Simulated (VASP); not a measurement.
# Where the states of Bi₂S₂O lie

Bi₂S₂O in the tetragonal space group P4/nmm, a = 3.965 Å and c = 13.926 Å. An optB86b-vdW calculation by VASP (10 × 10 × 3 k-points). The cell was relaxed with optB86b-vdW. Zero is the top of the valence band.

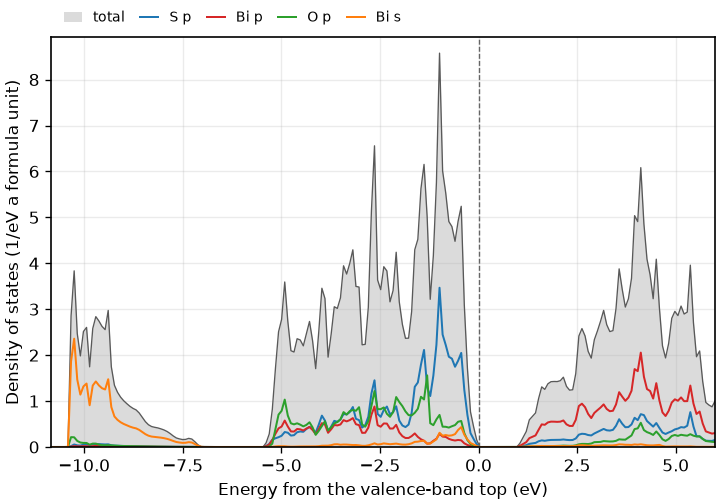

On the mesh of the run the filled and the empty states are 1.00 eV apart. A run along a band path gives 0.94 eV. From about −5.4 eV up to zero the filled states follow one another without a break and hold 18 electrons a formula unit. The next group, from −10.3 to −7.1 eV, holds 4 electrons: mostly Bi s (about 55 %), then S s (15 %). The run's other 26 electrons a formula unit lie deeper. In the first eV above the gap the states are mainly Bi p (about 35 %). Gaps from optB86b-vdW tend to be too small. The curves by orbital and the shares of the total count only what lies inside spheres round the atoms; the rest lies between them. Spin–orbit coupling is left out; with Bi in the crystal it would split and shift some of these bands, gaps included.

Run time: 2.1 min on 8 MPI ranks of Intel Xeon 6975P-C (Granite Rapids), shared host (VASP, SCF and DOS, optB86b-vdW, Bi2S2O, 10 atoms, k-mesh 10×10×3, cutoff 520 eV).
